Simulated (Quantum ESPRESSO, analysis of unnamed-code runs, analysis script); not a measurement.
## Li2O (Fm-3m):V_O, transition levels from a 81-atom cell (Quantum ESPRESSO)

Aim: transition levels and formation energies of V_O in Li2O (Fm-3m), from a cell of 81 host atoms with 1 O taken out.

Program: Quantum ESPRESSO 7.5. Level of theory: Quantum ESPRESSO plane-wave DFT, PBEsol, GBRV 1.5 PBEsol potentials. Results are calculated unless marked as measured.

### Step 1. The starting structure

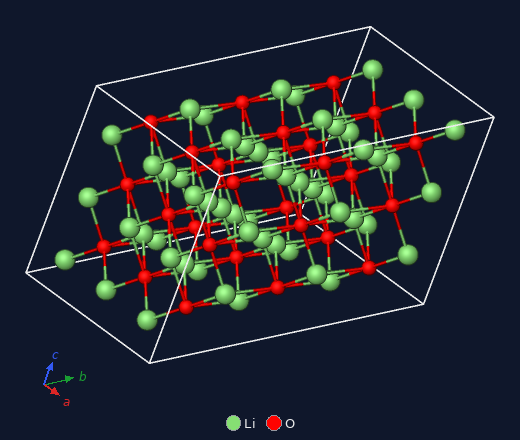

The starting structure, seen slightly off an axis (lithium green, oxygen red).

The cell holds 80 atoms: 54 Li and 26 O. Its edges and angles: a = 9.719 Å, b = 9.719 Å, c = 9.719 Å, α = 60.0°, β = 60.0°, γ = 60.0°. It derives from Li2O (space group Fm-3m). Nearest the centre at fractional (0.667, 0.333, 0.667): Li31 at 1.98 Å, Li68 at 1.98 Å, Li44 at 1.98 Å, Li62 at 1.98 Å, Li58 at 1.98 Å, Li34 at 1.98 Å, Li40 at 1.98 Å, Li71 at 1.98 Å.

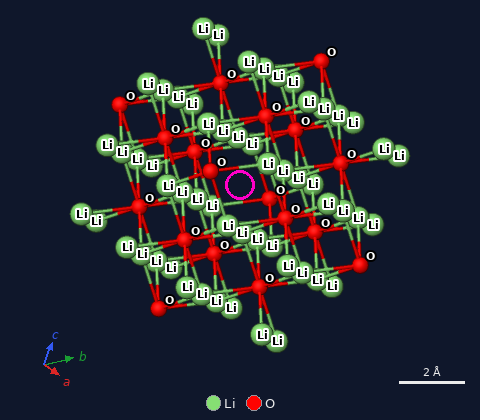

The atoms within 5 Å of the centre. A ring marks the centre wherever it is empty.

Coordinates:

```
CELL_PARAMETERS angstrom
0.00000 6.87259 6.87259
6.87259 0.00000 6.87259
6.87259 6.87259 0.00000
ATOMIC_POSITIONS crystal
Li 0.25000 0.25000 0.25000
Li 0.08333 0.08333 0.08333
O 0.00000 0.00000 0.00000
Li 0.25000 0.25000 0.58333
Li 0.08333 0.08333 0.41667
O 0.00000 0.00000 0.33333
Li 0.25000 0.25000 0.91667
Li 0.08333 0.08333 0.75000
O 0.00000 0.00000 0.66667
Li 0.25000 0.58333 0.25000
Li 0.08333 0.41667 0.08333
O 0.00000 0.33333 0.00000
Li 0.25000 0.58333 0.58333
Li 0.08333 0.41667 0.41667
O 0.00000 0.33333 0.33333
Li 0.25000 0.58333 0.91667
Li 0.08333 0.41667 0.75000
O 0.00000 0.33333 0.66667
Li 0.25000 0.91667 0.25000
Li 0.08333 0.75000 0.08333
O 0.00000 0.66667 0.00000
Li 0.25000 0.91667 0.58333
Li 0.08333 0.75000 0.41667
O 0.00000 0.66667 0.33333
Li 0.25000 0.91667 0.91667
Li 0.08333 0.75000 0.75000
O 0.00000 0.66667 0.66667
Li 0.58333 0.25000 0.25000
Li 0.41667 0.08333 0.08333
O 0.33333 0.00000 0.00000
Li 0.58333 0.25000 0.58333
Li 0.41667 0.08333 0.41667
O 0.33333 0.00000 0.33333
Li 0.58333 0.25000 0.91667
Li 0.41667 0.08333 0.75000
O 0.33333 0.00000 0.66667
Li 0.58333 0.58333 0.25000
Li 0.41667 0.41667 0.08333
O 0.33333 0.33333 0.00000
Li 0.58333 0.58333 0.58333
Li 0.41667 0.41667 0.41667
O 0.33333 0.33333 0.33333
Li 0.58333 0.58333 0.91667
Li 0.41667 0.41667 0.75000
O 0.33333 0.33333 0.66667
Li 0.58333 0.91667 0.25000
Li 0.41667 0.75000 0.08333
O 0.33333 0.66667 0.00000
Li 0.58333 0.91667 0.58333
Li 0.41667 0.75000 0.41667
O 0.33333 0.66667 0.33333
Li 0.58333 0.91667 0.91667
Li 0.41667 0.75000 0.75000
O 0.33333 0.66667 0.66667
Li 0.91667 0.25000 0.25000
Li 0.75000 0.08333 0.08333
O 0.66667 0.00000 0.00000
Li 0.91667 0.25000 0.58333
Li 0.75000 0.08333 0.41667
O 0.66667 0.00000 0.33333
Li 0.91667 0.25000 0.91667
Li 0.75000 0.08333 0.75000
O 0.66667 0.00000 0.66667
Li 0.91667 0.58333 0.25000
Li 0.75000 0.41667 0.08333
O 0.66667 0.33333 0.00000
Li 0.91667 0.58333 0.58333
Li 0.75000 0.41667 0.41667
O 0.66667 0.33333 0.33333
Li 0.91667 0.58333 0.91667
Li 0.75000 0.41667 0.75000
Li 0.91667 0.91667 0.25000
Li 0.75000 0.75000 0.08333
O 0.66667 0.66667 0.00000
Li 0.91667 0.91667 0.58333
Li 0.75000 0.75000 0.41667
O 0.66667 0.66667 0.33333
Li 0.91667 0.91667 0.91667
Li 0.75000 0.75000 0.75000
O 0.66667 0.66667 0.66667
```

Screening for the image-charge correction: ε∞ = 2.94, ε0 = 7.43, from a response run on this crystal (DFPT, PBEsol, ph.x of Quantum ESPRESSO) at that run's own cell.

The cell's shortest repeat is 9.7 Å.

### Step 2. Quantum ESPRESSO: the charge states

Each charge needs its own total energy at its own relaxed structure. These runs start from structures relaxed at a lower cutoff in the same cell. A uniform background keeps charged cells neutral.

Method: Quantum ESPRESSO plane-wave DFT, PBEsol, GBRV 1.5 PBEsol potentials. One state in full; the table below says how the others differ.

The input, pw.in:

```
&CONTROL
  calculation = 'relax'
  prefix = 'pwscf'
  outdir = './tmp'
  pseudo_dir = './pseudo'
  tprnfor = .true.
  disk_io = 'low'
  nstep = 70
  forc_conv_thr = 0.00097
  etot_conv_thr = 0.0001
/
&SYSTEM
  ibrav = 0
  nat = 80
  ntyp = 2
  ecutwfc = 40
  ecutrho = 324
  nbnd = 162
  occupations = 'fixed'
  tot_charge = 2
  nosym = .true.
/
&ELECTRONS
  conv_thr = 8d-08
  electron_maxstep = 100
  mixing_beta = 0.5
/
&IONS
  ion_dynamics = 'bfgs'
/
ATOMIC_SPECIES
Li     6.9400 li_pbesol_v1.4.uspp.F.UPF
O     15.9990 o_pbesol_v1.2.uspp.F.UPF
CELL_PARAMETERS angstrom
   0.0000000000    6.8725859232    6.8725859232
   6.8725859232    0.0000000000    6.8725859232
   6.8725859232    6.8725859232    0.0000000000
ATOMIC_POSITIONS crystal
Li     0.2510659128    0.2487971244    0.2507956113
Li     0.0847445358    0.0797395217    0.0847375440
[... 28 atom lines left out ...]
Li     0.5702880982    0.2363469923    0.5697993683
[... 2 atom lines left out ...]
Li     0.5700134387    0.2374167674    0.9563122822
[... 5 atom lines left out ...]
Li     0.5704808133    0.6226766628    0.5700029375
[... 3 atom lines left out ...]
Li     0.3767241539    0.4297098066    0.7638629152
O      0.3357184462    0.3330503604    0.6667437848
[... 8 atom lines left out ...]
O      0.3356330772    0.6644039449    0.6667858906
[... 2 atom lines left out ...]
O      0.6670572675    0.0024501513   -0.0023616445
Li     0.9580326052    0.2362552810    0.5699208495
[... 3 atom lines left out ...]
Li     0.7640244662    0.0439407085    0.7627367170
[... 5 atom lines left out ...]
Li     0.7642117080    0.4298727675    0.3769501271
O      0.6670751558    0.3332610080    0.3355288185
[... 1 atom line left out ...]
Li     0.7641745047    0.4306663843    0.7638451546
[... 8 atom lines left out ...]
O      0.6671665551    0.6646503572    0.6668118334
K_POINTS crystal
1
0.25 0.25 0.25 1.0
```

The input, pp_potential.in:

```
&INPUTPP
  prefix = 'pwscf'
  outdir = './tmp'
  filplot = 'potential.dat'
  plot_num = 11
/
&PLOT
  nfile = 1
  filepp(1) = 'potential.dat'
  iflag = 3
  output_format = 6
  fileout = 'potential.cube'
/
```

Command:

```sh
> OMP_NUM_THREADS=1 mpirun -n 4 pw.x -in pw.in > pw.out
> OMP_NUM_THREADS=1 mpirun -n 4 pp.x -in pp_potential.in > pp_potential.out
```

Output:

```text
[shortened: banners, details of potentials and solvers, and blank lines are left out]
     one sub-group per band group will be used
     scalapack distributed-memory algorithm (size of sub-group:  2*  2 procs)
     bravais-lattice index     =            0
     lattice parameter (alat)  =      18.3668  a.u.
     unit-cell volume          =    4381.1400 (a.u.)^3
     number of atoms/cell      =           80
     number of atomic types    =            2
     number of electrons       =       316.00
     number of Kohn-Sham states=          162
     kinetic-energy cutoff     =      40.0000  Ry
     charge density cutoff     =     324.0000  Ry
     scf convergence threshold =      8.0E-08
     mixing beta               =       0.5000
     number of iterations used =            8  plain     mixing
     energy convergence thresh.=      1.0E-04
     force convergence thresh. =      9.7E-04
     Exchange-correlation= SLA  PW   PSX  PSC
                           (   1   4  10   8   0   0   0)
     nstep                     =           70
     crystal axes: (cart. coord. in units of alat)
               a(1) = (   0.000000   0.707107   0.707107 )
               a(2) = (   0.707107   0.000000   0.707107 )
               a(3) = (   0.707107   0.707107   0.000000 )
     PseudoPot. # 1 for Li read from file:
     li_pbesol_v1.4.uspp.F.UPF
     Pseudo is Ultrasoft, Zval =  3.0
     PseudoPot. # 2 for O  read from file:
     o_pbesol_v1.2.uspp.F.UPF
     Pseudo is Ultrasoft + core correction, Zval =  6.0
[...]
atomic species   valence    mass     pseudopotential
     Li                3.00     6.94000     Li( 1.00)
     O                 6.00    15.99900     O ( 1.00)
     No symmetry found
     site n.     atom                  positions (alat units)
         1        Li     tau(   1) = (   0.3532654   0.3548697   0.3534565  )
[...]
number of k points=     1
                       cart. coord. in units 2pi/alat
        k(    1) = (   0.1767767   0.1767767   0.1767767), wk =   2.0000000
     Dense  grid:   431263 G-vectors     FFT dimensions: ( 108, 108, 108)
     Smooth grid:   149509 G-vectors     FFT dimensions: (  75,  75,  75)
     starting charge     293.6563, renormalised to     316.0000
     Self-consistent Calculation
     iteration #  1     ecut=    40.00 Ry     beta= 0.50
     total energy              =   -1621.54826104 Ry
     estimated scf accuracy    <       2.49793121 Ry
     iteration #  2     ecut=    40.00 Ry     beta= 0.50
[...]
total energy              =   -1621.47225332 Ry
     estimated scf accuracy    <       0.00000114 Ry
     iteration # 11     ecut=    40.00 Ry     beta= 0.50
[...]
k = 0.1768 0.1768 0.1768 ( 18717 PWs)   bands (ev):
   -39.6474 -39.6300 -39.6245 -39.6198 -39.6093 -39.6035 -39.5997 -39.5847
[...]
highest occupied, lowest unoccupied level (ev):     2.7184    5.3965
!    total energy              =   -1621.47225353 Ry
     estimated scf accuracy    <       0.00000001 Ry
[...]
convergence has been achieved in  11 iterations
     Forces acting on atoms (cartesian axes, Ry/au):
     atom    1 type  1   force =     0.00016871   -0.00046978    0.00007258
[...]
Total force =     0.005190     Total SCF correction =     0.000166
[...]
bfgs converged in   1 scf cycles and   0 bfgs steps
[...]
End of BFGS Geometry Optimization
     Final energy             =   -1621.4722535274 Ry
[...]
ATOMIC_POSITIONS (crystal)
Li               0.2510659128        0.2487971244        0.2507956113
[...]
JOB DONE.
```

The job ended after 87 s (4 MPI ranks of Arm Neoverse V1, shared host; peak memory 1.5 GiB; 5.8 min of CPU time).

The runs, on 4 MPI ranks of Arm Neoverse V1, shared host:

| charge | moment held (μB) | k-points | occupations | outcome | force calls | largest force component (eV/Å) | time |
| --- | --- | --- | --- | --- | --- | --- | --- |
| +2 | no spin | one point at (¼, ¼, ¼) | fixed | converged | 1 | 0.024 | 87 s |
| 0 | no spin | one point at (¼, ¼, ¼) | fixed | converged | 2 | 0.022 | 2 min |
| −1 | 1 | one point at (¼, ¼, ¼) | fixed | converged | 7 | 0.024 | 15 min |
| +1 | 1 | one point at (¼, ¼, ¼) | fixed | converged | 1 | 0.022 | 3.3 min |

### Step 3. Corrections and levels

A charged cell interacts with its periodic copies and the background. The energy of a point charge, screened by the host's static dielectric constant, removes the leading part. The potential at far atoms (Gaussian weight of 0.7 Å), less the host's and less the model's, gives a shift, which enters times the charge.

The host is the defect-free supercell at the same k-points; band edges come from the unit cell, dense mesh. Chemical potentials: Li (bcc) and O (O2 molecule), in the same program.

Quantum ESPRESSO, by state, in eV:

| charge | moment (μB) | energy over the host, electrons at the valence top | point-charge term | shift at far sites | its spread | correction |
| --- | --- | --- | --- | --- | --- | --- |
| +2 | 0 | 438.406 | 1.294 | -0.207 | 0.076 | 0.878 |
| 0 | 0 | 443.056 | 0.000 | -0.142 | 0.024 | 0.000 |
| −1 | 1 | 448.260 | 0.323 | -0.057 | 0.027 | 0.380 |
| +1 | 1 | 440.353 | 0.323 | -0.154 | 0.042 | 0.169 |

Potentials at atomic sites for charge +2, some of the atoms:

| atom | distance from the model charge, at the starting site (Å) | potential less the host's (eV) | point-charge model (eV) |
| --- | --- | --- | --- |
| Li40 | 2.296 | -0.418 | -0.462 |
| Li31 | 2.303 | -0.426 | -0.457 |
| O45 | 3.218 | -0.160 | -0.045 |
| O80 | 3.223 | -0.159 | -0.043 |
| Li41 | 3.847 | -0.097 | 0.104 |
| Li35 | 3.849 | -0.096 | 0.105 |
| Li56 | 3.851 | -0.092 | 0.105 |
| Li7 | 3.854 | -0.097 | 0.106 |
| Li75 | 3.856 | -0.099 | 0.106 |
| O30 | 4.598 | -0.154 | 0.219 |
| Li17 | 4.989 | 0.036 | 0.180 |
| Li79 | 4.993 | 0.040 | 0.181 |
| Li1 | 4.994 | 0.044 | 0.180 |
| O36 | 5.609 | 0.007 | 0.218 |
| Li32 | 5.948 | 0.088 | 0.226 |
| Li19 | 5.958 | -0.057 | 0.267 |

Levels between the charges obtained, the lowest state of each, in eV from the valence top:

| level | corrected | uncorrected |
| --- | --- | --- |
| (+2/+1) | 1.238 | 1.947 |
| (+1/0) | 2.533 | 2.702 |
| (0/−1) | 5.585 | 5.204 |

Limit set by the element alone; other compounds of these elements are not counted. Chemical potentials from the elements' reference states: Li 0.00 eV, O -5.64 eV. Formation energy by charge state (Li-rich; gap 4.89 eV):

| charge | at valence top (eV) | at conduction bottom (eV) | correction included (eV) |
| --- | --- | --- | --- |
| +2 | -2.80 | 6.98 | 0.88 |
| +1 | -1.57 | 3.32 | 0.17 |
| 0 | 0.97 | 0.97 | 0.00 |
| −1 | 6.55 | 1.66 | 0.38 |

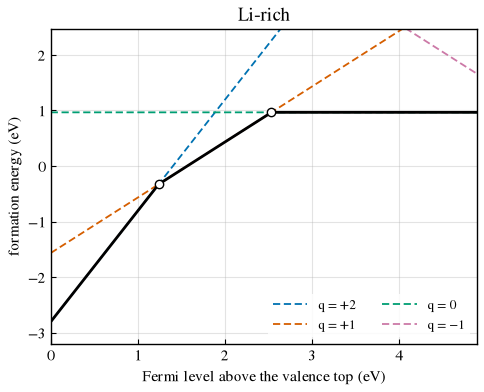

Formation energy against Fermi level; the thick line follows the lowest charge state and circles mark the transition levels.

Limit set by the element alone; other compounds of these elements are not counted. Chemical potentials from the elements' reference states: O 0.00 eV, Li -2.82 eV. Formation energy by charge state (O-rich; gap 4.89 eV):

| charge | at valence top (eV) | at conduction bottom (eV) | correction included (eV) |
| --- | --- | --- | --- |
| +2 | 2.84 | 12.62 | 0.88 |
| +1 | 4.07 | 8.96 | 0.17 |
| 0 | 6.61 | 6.61 | 0.00 |
| −1 | 12.19 | 7.30 | 0.38 |

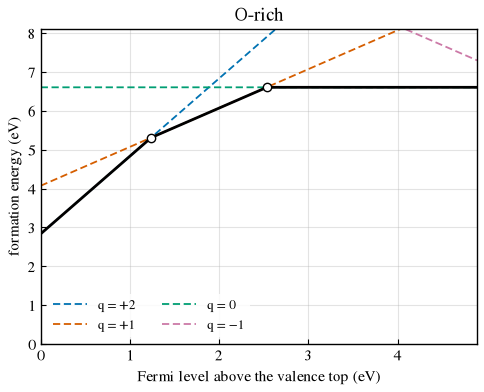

Formation energy against Fermi level; the thick line follows the lowest charge state and circles mark the transition levels.

### Step 4. Summary of results

```json
{
 "gap of the host": "4.89 eV",
 "level (plus 2/plus 1)": "1.24 eV above the valence top",
 "level (plus 1/0)": "2.53 eV above the valence top",
 "formation energy at charge plus 2, Fermi level at the valence top, the exchanged atoms from their elements": "2.84 eV",
 "formation energy at charge plus 1, Fermi level at the valence top, the exchanged atoms from their elements": "4.07 eV",
 "formation energy at charge 0, Fermi level at the valence top, the exchanged atoms from their elements": "6.61 eV"
}
```

In words: With Quantum ESPRESSO, V_O has (+2/+1) at 1.24 and (+1/0) at 2.53 eV above the valence top, in a gap of 4.89 eV (charges −1 to +2 were run). The largest correction, 0.878 eV at charge +2, is 1.294 eV from the point charge and -0.415 eV from the shift. Of the steps between neighbouring charges, (0/−1) (5.58 eV) lies outside the gap. Where such a step puts a carrier into a host band, it costs more at these k-points than at the band edge (no band-filling term is applied), and its value means little; where the carrier stays bound, the too small gap or a large relaxation puts the step outside. At charge −1 the highest filled level, taken at these k-points, reaches the height of the host's conduction bottom or passes it, so a bound state there is at best a resonance with the band. The potential shift scatters over the far sites; times the charge that is up to 0.15 eV, a measure of how far the corrections hold. Under Li-rich conditions the lowest formation energy of the charges run is negative for Fermi levels from 0.00 to 1.57 eV. The elemental reference is the O2 molecule, taken at 0 K, with no correction of the binding and no zero-point energy. Limits: one k-point off the zone centre stands for the whole zone; PBEsol makes the gap too small and tends to spread out bound carriers.

[Logs are printed without paths, hosts, clocks, repeated set-up lines and the standing remarks that a program may print on its own settings, such as how far it seeks lower states.]

[Hosts, paths, dates, database ids (printed as entryN), source tags and the programs' standing remarks are cut or masked in the printed files.]

[Where a table of states has a column of steps, it counts the stored structures, which are thinned; the runs took as many ionic steps or more.]

[For some hosts the program warned that the k-mesh of the response run may be too coarse for force constants and the static dielectric constant; such warnings are not shown here.]
